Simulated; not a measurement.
Run report: Ga4S6 (charge −1), single-point calculation

System: Ga4S6, charge −1, multiplicity 2.
Method: UKS PBE0-D4/def2-SVP.

The geometry comes from this level: PBE-D4/def2-SVP.

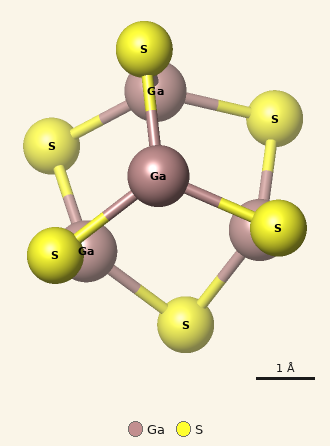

Fig. 1: The structure (ball-and-stick view, seen at a tilt). Sticks mark near contacts.

## The input
```yaml
crystal:
  periodic: [false, false, false]
  atoms:
    - {symbol: Ga, position_ang: [-0.944150, 1.567414, 0.307980]}
    - {symbol: Ga, position_ang: [-0.454610, -0.678737, -1.666298]}
    - {symbol: Ga, position_ang: [-0.421887, -1.243729, 1.310469]}
    - {symbol: Ga, position_ang: [1.820921, 0.355179, 0.047493]}
    - {symbol: S, position_ang: [1.798181, -1.143141, 1.745721]}
    - {symbol: S, position_ang: [1.756165, -0.415237, -2.081115]}
    - {symbol: S, position_ang: [-1.126749, -2.471709, -0.457056]}
    - {symbol: S, position_ang: [-1.797952, 1.142896, -1.746100]}
    - {symbol: S, position_ang: [1.126758, 2.471456, 0.458236]}
    - {symbol: S, position_ang: [-1.756698, 0.415600, 2.080671]}
basis:
  gaussian: {orbitals: def2-SVP, initial_orbitals: start.molden}
total_charge: -1
magnetization: {spin_polarized: true, initial_magnetization: 1}
hamiltonian: {xc: pbe0, dispersion: d4}
scf: {omitted_lower_state_checks: [starts]}
output: {orbitals: {seedname: orbitals}}
```

Command:
```bash
dft run in.yaml --threads 4 --pin off --events-out ev --progress --plain --max-ram 6963MiB
```

## Output
```
Functional definition: PBE0
  name "PBE0"
  cite "Adamo & Barone, J. Chem. Phys. 110, 6158 (1999) doi:10.1063/1.478522"
  cite "Perdew, Burke & Ernzerhof, Phys. Rev. Lett. 77, 3865 (1996) doi:10.1103/PhysRevLett.77.3865"
  parent pbe
  parameter a = 0.25
  parameter kappa = 0.804
  parameter beta = 0.06672455060314922
  exchange = (1 - a)*pbe_x(kappa = kappa, mu = beta*pi^2/3) + a*exact_x
  correlation = pbe_c(beta = beta)
these checks for a lower state are left out or cut short: starts
2224 factors; integrals over basis functions are off by at most 4.3e-4 eV
mean field evaluation 1: about -274371.9322 eV, gradient 1.2e2 eV
mean field evaluation 2: about -274394.6090 eV, gradient 3.4e1 eV
mean field evaluation 4: about -274428.6083 eV, gradient 1.8e1 eV
mean field evaluation 8: about -274441.6995 eV, gradient 3.4e-1 eV
mean field -274441.70279096 eV, -10085.5465543004 hartree, gradient 3.1e-5 eV, S^2 0.758594; 0 other end points of the search recorded, 0 dependent functions left out
reference -274441.70282820 eV, -10085.5465556687 hartree; 111, 110 occupied and 125, 126 virtual orbitals, 2224 factors
Total energy: -274442.74216127 eV, -10085.5847504546 hartree
Checks for a lower state left out: starts
```

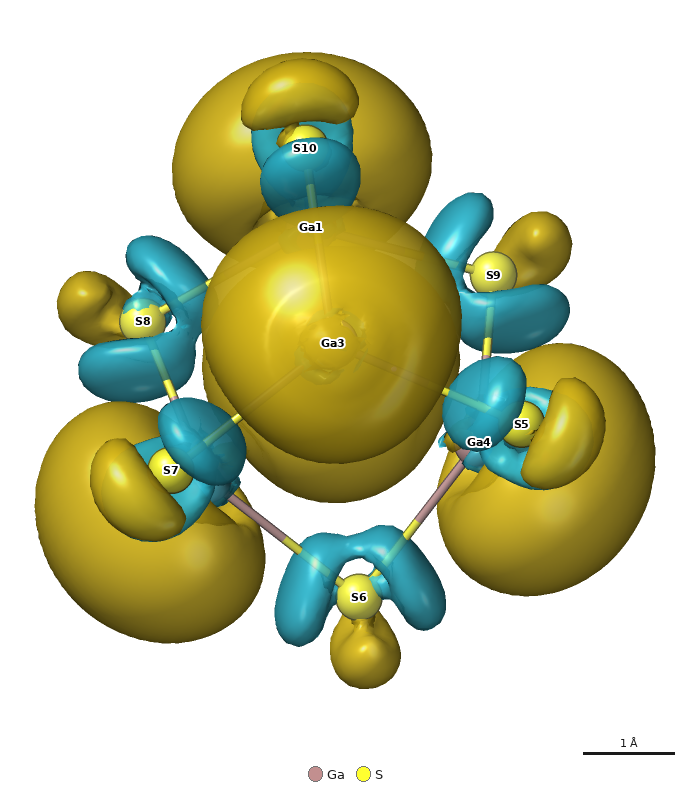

Fig. 2: Isosurfaces of the spin density (α minus β) at +0.006 (yellow) and −0.006 e/Å³ (cyan), seen face on. The unpaired spin (1 electron) lies mostly on Ga1 (about 0.2), Ga2 (about 0.2), Ga3 (about 0.2) and Ga4 (about 0.2), in electrons by Hirshfeld's partition.

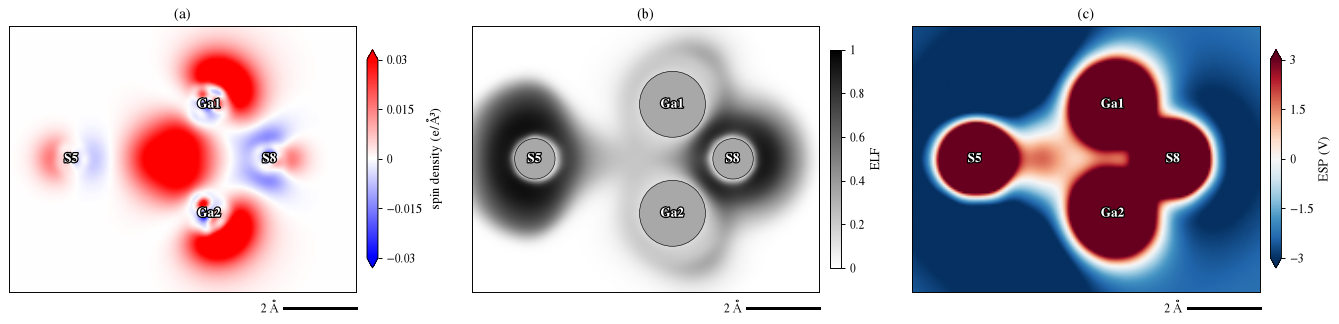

Fig. 3: (a) spin density; (b) ELF; (c) molecular electrostatic potential on the plane of atoms Ga1, S8 and Ga2. Grey discs, where drawn, cover atomic cores. Atoms in the plane: Ga and S. Ga–S (2.26 Å): the ELF peaks at about 0.85 in the valence shell of S, 0.9 Å from its nucleus, and is about 0.65 at the midpoint. The unpaired spin (1 electron) lies mostly on Ga1 (about 0.2), Ga2 (about 0.2), Ga3 (about 0.2) and Ga4 (about 0.2), in electrons by Hirshfeld's partition.

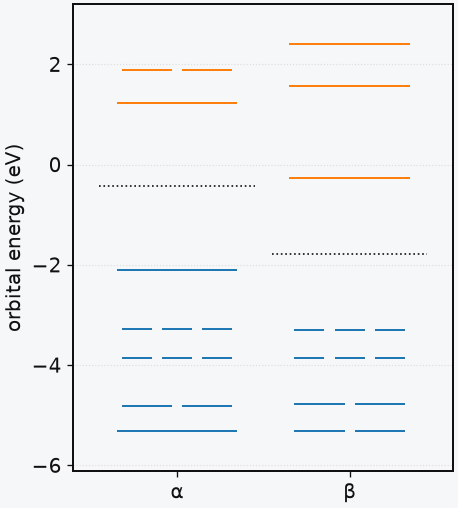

Fig. 4: Orbital energies near the frontier for α and β spins; the dotted line parts filled from empty levels, and levels within 0.02 eV of each other stand side by side. α: highest filled −2.10 eV, lowest empty 1.23 eV, 3.33 eV apart; β: highest filled −3.30 eV, lowest empty −0.27 eV, 3.03 eV apart.

## Key numbers

```json
{"quantity": "outcome", "value": "converged"}
{"quantity": "total energy", "value": "−274442.7422 eV"}
{"quantity": "mean-field energy", "value": "−274441.7028 eV"}
{"quantity": "dispersion energy", "value": "−1.0393 eV"}
{"quantity": "⟨S²⟩", "value": "0.759"}
{"quantity": "SCF solution under orbital rotations", "value": "stable"}
{"quantity": "HOMO (either spin)", "value": "−2.10 eV"}
{"quantity": "LUMO (either spin)", "value": "−0.27 eV"}
{"quantity": "hardware", "value": "4 threads of Intel Xeon @ 2.90GHz, 54 GiB of memory available, shared host"}
{"quantity": "wall time", "value": "37 s (CPU time 2.2 min)"}
{"quantity": "peak memory", "value": "2 GiB"}
```
